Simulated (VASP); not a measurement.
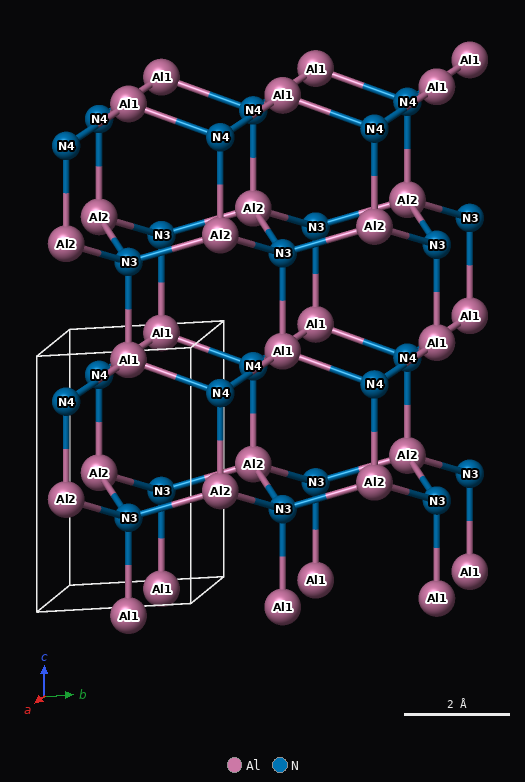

Figure 1. The input geometry (ball-and-stick view of the cell of the calculation, repeated 2 × 3 × 2, seen slightly off an axis; atoms are numbered from 1 in the order of the input). Near neighbours in the crystal (not all of them lie inside the picture): Al has 4 N at 1.89 to 1.90 Å; N has 4 Al at 1.89 to 1.90 Å.

# Run report: AlN, geometry relaxation (part 1 of 2)

- system: AlN (P6₃mc, 4 atoms in the cell)
- method: Kohn-Sham DFT of a periodic cell, PBE, VASP PAW PBE potentials, recommended, no spin polarisation (VASP 6.6.1)

The structure derives from an entry of the Crystallography Open Database.

INCAR
```
PREC = Accurate ; ENCUT = 350
EDIFF = 1E-7 ; ISMEAR = 0
SIGMA = 0.02 ; LREAL = False
LASPH = True ; NELM = 80
ALGO = Fast ; ISIF = 4
LWAVE = False ; LCHARG = False
GGA = PE ; IBRION = 2
NSW = 80 ; EDIFFG = -0.002
```

KPOINTS
```
regular mesh
0
Gamma
  12 12 6
```

POSCAR
```
AlN                                     
1.0
    3.1155078816     -0.0000000000     -0.0000000000
   -1.5577539408      2.6981089692      0.0000000000
    0.0000000000      0.0000000000      4.9802138358
  Al              N             
     2     2
Direct
     0.3333333300000021    0.6666666699999979    0.9987776269607090
     0.6666666699999979    0.3333333300000021    0.4987776269607090
     0.3333333300000021    0.6666666699999979    0.3812223730392936
     0.6666666699999979    0.3333333300000021    0.8812223730392935
```

Run on 1 thread of Intel Xeon (Sapphire Rapids), 64 GiB of memory available, shared host.

Run as:
```bash
cat potpaw_PBE.64/Al/POTCAR potpaw_PBE.64/N/POTCAR > POTCAR
mpirun -np 1 vasp_std > vasp.out
```

OSZICAR
```
N       E                     dE             d eps       ncg     rms          rms(c)
DAV:   1     0.354678030266E+02    0.35468E+02   -0.60635E+03  1832   0.861E+02
DAV:   2    -0.314384870060E+02   -0.66906E+02   -0.62270E+02  2660   0.187E+02
DAV:   3    -0.342755224223E+02   -0.28370E+01   -0.28276E+01  2400   0.416E+01
DAV:   4    -0.342951809481E+02   -0.19659E-01   -0.19656E-01  2016   0.403E+00
DAV:   5    -0.342954496127E+02   -0.26866E-03   -0.26866E-03  2368   0.470E-01    0.119E+01
RMM:   6    -0.296784055790E+02    0.46170E+01   -0.14630E+01  1824   0.248E+01    0.424E+00
RMM:   7    -0.297488609129E+02   -0.70455E-01   -0.14589E+00  1824   0.852E+00    0.307E+00
RMM:   8    -0.297452233080E+02    0.36376E-02   -0.14564E-01  1824   0.363E+00    0.575E-01
RMM:   9    -0.297372661969E+02    0.79571E-02   -0.23050E-02  1824   0.107E+00    0.324E-01
RMM:  10    -0.297372061563E+02    0.60041E-04   -0.64332E-03  1824   0.565E-01    0.189E-01
RMM:  11    -0.297377469214E+02   -0.54077E-03   -0.10171E-03  1826   0.251E-01    0.973E-02
RMM:  12    -0.297376547768E+02    0.92145E-04   -0.10589E-03  1824   0.195E-01    0.216E-02
RMM:  13    -0.297376649723E+02   -0.10195E-04   -0.10145E-04  1824   0.776E-02    0.102E-02
RMM:  14    -0.297376681083E+02   -0.31361E-05   -0.24326E-05  1824   0.316E-02    0.325E-03
RMM:  15    -0.297376690092E+02   -0.90090E-06   -0.11218E-05  1824   0.209E-02    0.422E-03
RMM:  16    -0.297376687011E+02    0.30808E-06   -0.24140E-06  1822   0.110E-02    0.141E-03
RMM:  17    -0.297376687547E+02   -0.53581E-07   -0.53608E-07  1452   0.463E-03
   1 F= -.29737669E+02 E0= -.29737669E+02  d E =-.297377E+02
       N       E                     dE             d eps       ncg     rms          rms(c)
DAV:   1    -0.297378153927E+02   -0.14669E-03   -0.70932E-03  2200   0.795E-01    0.423E-02
RMM:   2    -0.297377782991E+02    0.37094E-04   -0.52602E-05  1824   0.675E-02    0.239E-02
RMM:   3    -0.297377588130E+02    0.19486E-04   -0.32552E-05  1824   0.454E-02    0.137E-03
RMM:   4    -0.297377590916E+02   -0.27861E-06   -0.28734E-06  1824   0.149E-02    0.116E-03
RMM:   5    -0.297377591541E+02   -0.62530E-07   -0.38714E-07  1484   0.544E-03
   2 F= -.29737759E+02 E0= -.29737759E+02  d E =-.903994E-04
       N       E                     dE             d eps       ncg     rms          rms(c)
DAV:   1    -0.297377730245E+02   -0.13933E-04   -0.91217E-04  2040   0.285E-01    0.149E-02
RMM:   2    -0.297377684184E+02    0.46061E-05   -0.67346E-06  1824   0.243E-02    0.844E-03
RMM:   3    -0.297377659272E+02    0.24912E-05   -0.41531E-06  1824   0.162E-02    0.515E-04
RMM:   4    -0.297377659611E+02   -0.33934E-07   -0.37361E-07  1502   0.536E-03
   3 F= -.29737766E+02 E0= -.29737766E+02  d E =-.972064E-04
       N       E                     dE             d eps       ncg     rms          rms(c)
DAV:   1    -0.297377683028E+02   -0.23756E-05   -0.63564E-03  1832   0.729E-01    0.149E-02
RMM:   2    -0.297377724721E+02   -0.41693E-05   -0.89168E-05  1824   0.813E-02    0.821E-03
RMM:   3    -0.297377703074E+02    0.21647E-05   -0.89715E-06  1824   0.279E-02    0.244E-03
RMM:   4    -0.297377703400E+02   -0.32628E-07   -0.12761E-06  1824   0.110E-02    0.135E-03
RMM:   5    -0.297377704250E+02   -0.85003E-07   -0.18109E-07  1283   0.381E-03
   4 F= -.29737770E+02 E0= -.29737770E+02  d E =-.446393E-05
       N       E                     dE             d eps       ncg     rms          rms(c)
DAV:   1    -0.297377777960E+02   -0.74559E-05   -0.12412E-03  1840   0.322E-01    0.655E-03
RMM:   2    -0.297377786373E+02   -0.84130E-06   -0.17628E-05  1824   0.361E-02    0.361E-03
RMM:   3    -0.297377782176E+02    0.41969E-06   -0.17128E-06  1824   0.122E-02    0.106E-03
RMM:   4    -0.297377782085E+02    0.91153E-08   -0.23916E-07  1249   0.476E-03
   5 F= -.29737778E+02 E0= -.29737778E+02  d E =-.122474E-04
```

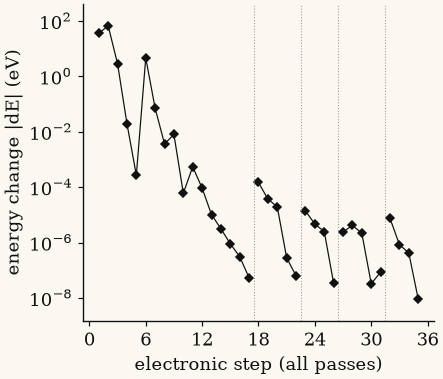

Figure 2. Convergence of the self-consistent field: energy change |dE| against the electronic step. Each stretch between dotted lines is the SCF of one geometry step of a relaxation. The 5 ionic steps take 4 to 17 electronic steps each. The density is held fixed in the first few steps, and dE rises again when its update begins.

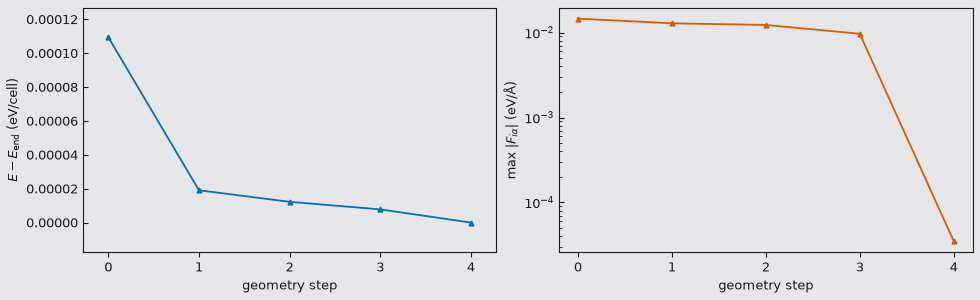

Figure 3. Progress of the relaxation, step by step (steps are counted from 0). The atoms keep their places relative to the cell (all moves are under 0.005 Å). The space group stays P6_3mc (No. 186). After 4 geometry steps the energy has fallen by 0.1 meV per cell of the calculation. Largest force component: 0.015 eV/Å at the start, under 0.0001 eV/Å at the end. (Atoms are counted from 1 in the order of the input.)

Parts of OUTCAR
```
PREC = Accurate
   ENCUT = 350
   EDIFF = 1E-7
   ISMEAR = 0
   LREAL = False
   LASPH = True
   NELM = 80
   ISIF = 4
   GGA = PE
   IBRION = 2
   NSW = 80
   EDIFFG = -0.002

 ion  position               nearest neighbor table
   1  0.333  0.667  0.999-   4 1.89   4 1.89   4 1.89   3 1.90   2 3.07   2 3.07   2 3.07   2 3.07
                             2 3.07   2 3.07
   2  0.667  0.333  0.499-   3 1.89   3 1.89   3 1.89   4 1.90   1 3.07   1 3.07   1 3.07   1 3.07
                             1 3.07   1 3.07
   3  0.333  0.667  0.381-   2 1.89   2 1.89   2 1.89   1 1.90
   4  0.667  0.333  0.881-   1 1.89   1 1.89   1 1.89   2 1.90

  LATTYP: Found a hexagonal cell.
 ALAT       =     3.1155078816
 C/A-ratio  =     1.5985239085

  Lattice vectors:

 A1 = (   3.1155078816,   0.0000000000,   0.0000000000)
 A2 = (  -1.5577539408,   2.6981089692,   0.0000000000)
 A3 = (   0.0000000000,   0.0000000000,   4.9802138358)

Analysis of symmetry for initial positions (statically):
=====================================================================
 Subroutine PRICEL returns:
 Original cell was already a primitive cell.

 Routine SETGRP: Setting up the symmetry group for a
 hexagonal supercell.

 Subroutine GETGRP returns: Found 12 space group operations
 (whereof  6 operations were pure point group operations)
 out of a pool of 24 trial point group operations.

The static configuration has the point symmetry C_3v.
 The point group associated with its full space group is C_6v.

Analysis of symmetry for dynamics (positions and initial velocities):
=====================================================================
 Subroutine PRICEL returns:
 Original cell was already a primitive cell.

 Routine SETGRP: Setting up the symmetry group for a
 hexagonal supercell.

 Subroutine GETGRP returns: Found 12 space group operations
 (whereof  6 operations were pure point group operations)
 out of a pool of 24 trial point group operations.

The dynamic configuration has the point symmetry C_3v.
 The point group associated with its full space group is C_6v.

 Subroutine INISYM returns: Found 12 space group operations
 (whereof  6 operations are pure point group operations),
 and found     1 'primitive' translations

----------------------------------------------------------------------------------------

                                     Primitive cell

  volume of cell :      41.8636

  direct lattice vectors                    reciprocal lattice vectors
     3.115507882  0.000000000  0.000000000     0.320974954  0.185314976  0.000000000
    -1.557753941  2.698108969  0.000000000     0.000000000  0.370629953  0.000000000
     0.000000000  0.000000000  4.980213836     0.000000000  0.000000000  0.200794591

  length of vectors
     3.115507882  3.115507880  4.980213836     0.370629953  0.370629953  0.200794591

  position of ions in fractional coordinates (direct lattice)
     0.333333330  0.666666670  0.998777627
     0.666666670  0.333333330  0.498777627
     0.333333330  0.666666670  0.381222373
     0.666666670  0.333333330  0.881222373

  ion indices of the primitive-cell ions
   primitive index   ion index
                 1           1
                 2           2
                 3           3
                 4           4

----------------------------------------------------------------------------------------

 KPOINTS: regular mesh

Automatic generation of k-mesh.
 Grid dimensions read from file:
 generate k-points for:   12   12    6

 Generating k-lattice:

  Cartesian coordinates                     Fractional coordinates (reciprocal lattice)
     0.026747913  0.015442915  0.000000000     0.083333333  0.000000000  0.000000000
     0.000000000  0.030885829  0.000000000     0.000000000  0.083333333  0.000000000
     0.000000000  0.000000000  0.033465765     0.000000000  0.000000000  0.166666667

  Length of vectors
     0.030885829  0.030885829  0.033465765

  Shift w.r.t. Gamma in fractional coordinates (k-lattice)
     0.000000000  0.000000000  0.000000000

 Subroutine IBZKPT returns following result:
 ===========================================

 Found     76 irreducible k-points:

 Following reciprocal coordinates:
            Coordinates               Weight
  0.000000  0.000000  0.000000      1.000000
  0.083333 -0.000000  0.000000      6.000000
  0.166667 -0.000000  0.000000      6.000000
  0.250000 -0.000000  0.000000      6.000000
  0.333333 -0.000000  0.000000      6.000000
  0.416667 -0.000000  0.000000      6.000000
  0.500000 -0.000000  0.000000      3.000000
  0.083333  0.083333  0.000000      6.000000
  0.166667  0.083333  0.000000     12.000000
  0.250000  0.083333  0.000000     12.000000
  0.333333  0.083333  0.000000     12.000000
  0.416667  0.083333  0.000000     12.000000
  0.166667  0.166667  0.000000      6.000000
  0.250000  0.166667  0.000000     12.000000
  0.333333  0.166667  0.000000     12.000000
  0.416667  0.166667  0.000000      6.000000
  0.250000  0.250000  0.000000      6.000000
  0.333333  0.250000  0.000000     12.000000
  0.333333  0.333333  0.000000      2.000000
  0.000000  0.000000  0.166667      2.000000
  0.083333 -0.000000  0.166667     12.000000
  0.166667 -0.000000  0.166667     12.000000
  0.250000 -0.000000  0.166667     12.000000
  0.333333 -0.000000  0.166667     12.000000
 [... further k-points ...]
   k-points           NKPTS =     76   k-points in BZ     NKDIM =     76   number of bands    NBANDS=     12
   number of dos      NEDOS =    301   number of ions     NIONS =      4
   total plane-waves  NPLWV =  12000
   dimension x,y,z NGX =    20 NGY =   20 NGZ =   30
   dimension x,y,z NGXF=    40 NGYF=   40 NGZF=   60
   ions per type =               2   2
   NGX,Y,Z   is equivalent  to a cutoff of  10.67, 10.67, 10.01 a.u.
   NGXF,Y,Z  is equivalent  to a cutoff of  21.34, 21.34, 20.03 a.u.
 SYSTEM =  unknown system
   PREC   = accura    normal or accurate (medium, high low for compatibility)
   ISTART =      0    job   : 0-new  1-cont  2-samecut
   ICHARG =      2    charge: 1-file 2-atom 10-const
   ISPIN  =      1    spin polarized calculation?
   LNONCOLLINEAR =      F non collinear calculations
   LSORBIT =      F    spin-orbit coupling
   LASPH  =      T    aspherical Exc in radial PAW
   ENCUT  =  350.0 eV  25.72 Ry    5.07 a.u.   4.75  4.75  7.60*2*pi/ulx,y,z
   NELM   =     80;   NELMIN=  2; NELMDL= -5     # of ELM steps
   EDIFF  = 0.1E-06   stopping-criterion for ELM
   LREAL  =      F    real-space projection
   EDIFFG = -.2E-02   stopping-criterion for IOM
   NSW    =     80    number of steps for IOM
   IBRION =      2    ionic relax: 0-MD 1-quasi-New 2-CG
   NFREE  =      1    steps in history (QN), initial steepest desc. (CG)
   ISIF   =      4    stress and relaxation
   ISYM   =      2    0-nonsym 1-usesym 2-fastsym
   POTIM  = 0.5000    time-step for ionic-motion
   TEBEG  =    0.0;   TEEND  =   0.0 temperature during run
   PSTRESS=    0.0 pullay stress
   NELECT =      16.0000    total number of electrons
   NUPDOWN=      -1.0000    fix difference up-down
   EMIN   =  10.00;   EMAX   =-10.00  energy-range for DOS
   EFERMI =   0.00;   METHOD = LEGACY
   ISMEAR =     0;   SIGMA  =   0.02  broadening in eV -4-tet -1-fermi 0-gaus
   EFERMI_NEDOS =   21; number of points for ismear=-14 and -15
   IALGO  =     68    algorithm
   IMIX   =      4    mixing-type and parameters
     AMIX     =   0.40;   BMIX     =  1.00
     AMIX_MAG =   1.60;   BMIX_MAG =  1.00
  volume/ion in A,a.u.               =      10.47        70.63
  Fermi-wavevector in a.u.,A,eV,Ry     =   1.188054  2.245096 19.204235  1.411471
  Thomas-Fermi vector in A             =   2.324192
   LORBIT       =      0    0 simple, 1 ext, 2 COOP (PROOUT), +10 PAW based schemes
   GGA     = PE    functional components
   LHFCALC =     F    Hartree Fock is set to
   AEXX    =    0.0000 exact exchange contribution
   IVDW    =     0    specifies the selected vdW correction
   LEPSILON=     F    determine dielectric tensor
   LRPA    =     F    only Hartree local field effects (RPA)
 conjugate gradient relaxation of ions
 non-spin polarized calculation
 RMM-DIIS sequential band-by-band and
 Gauss-broadening in eV      SIGMA  =   0.02
  energy-cutoff  :      350.00
  volume of cell :       41.86
 maximum number of plane-waves:       640
 NGX is ok and might be reduce to    20
   NGX =  9   NGY =  9   NGZ = 15

--------------------------------------- Ionic step        1  -------------------------------------------

 number of electron      16.0000000 magnetization

 Free energy of the ion-electron system (eV)
  ---------------------------------------------------
  ext. energy  EPLUGINS =         0.00000000
  ---------------------------------------------------
  free energy    TOTEN  =       -29.73766875 eV

  energy without entropy =      -29.73766875  energy(sigma->0) =      -29.73766875

------------------------ aborting loop because EDIFF is reached ----------------------------------------

  FORCE on cell =-STRESS in cart. coord.  units (eV):
  Direction    XX          YY          ZZ          XY          YZ          ZX
  --------------------------------------------------------------------------------------
  -------------------------------------------------------------------------------------
  Total       -1.6895293     -1.6895293     -1.5771931      0.0000000     -0.0000000      0.0000000
  in kB      -64.6606379    -64.6606378    -60.3613759      0.0000000     -0.0000000      0.0000000
  external PRESSURE =     -63.2275505 kB  Pullay stress =       0.0000000 kB

 VOLUME and BASIS-vectors are now :
```

The PBE cell relaxation behind this (4 atoms in its input) needed 29 s on one MPI rank of Intel Xeon Platinum 8488C (Sapphire Rapids). The machine was shared with other jobs.
